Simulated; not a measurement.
# Paramagnetic NMR shifts of Li₂MnF₆ against temperature

Li₂MnF₆ in the trigonal space group P3̄m1. Each Mn ion has spin 3/2; the little of its spin density that sits at the other nuclei shifts their NMR lines. That density was computed with PBEsol (U = 3.9 eV on Mn), relaxed atoms and all moments parallel, and scaled down to the polarisation that a field gives above the ordering temperature, as S(S + 1)/(T − θ), with θ set to zero, which leaves the size of the shifts rough.

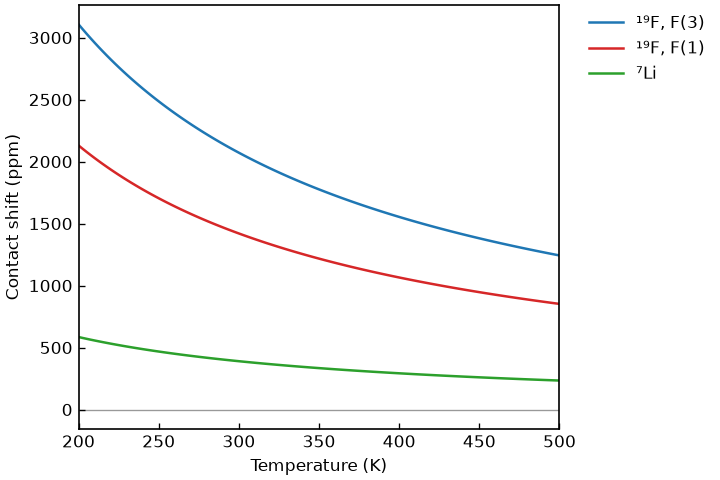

Of the nuclei drawn, F(3) shifts most, from 2830 ppm at 220 K to 1290 ppm at 480 K. Nearest Mn atoms: one at 1.82 Å from F(3); one at 1.82 Å from F(1). With θ = 0 each shift is proportional to 1/T, which is Curie's law; couplings between the moments change that. A line that moves so with temperature is how one tells a paramagnetic shift from an ordinary chemical shift, which hardly moves. Orbital shifts and those from an anisotropic g aren't included.

Cost of the run (SCF and fields at the nuclei, PBEsol+U, spin-polarised, Li2MnF6, 27 atoms, k-mesh 3×3×5, cutoff 420 eV): 31 s of wall time on 4 threads of Arm Neoverse V2, shared host.
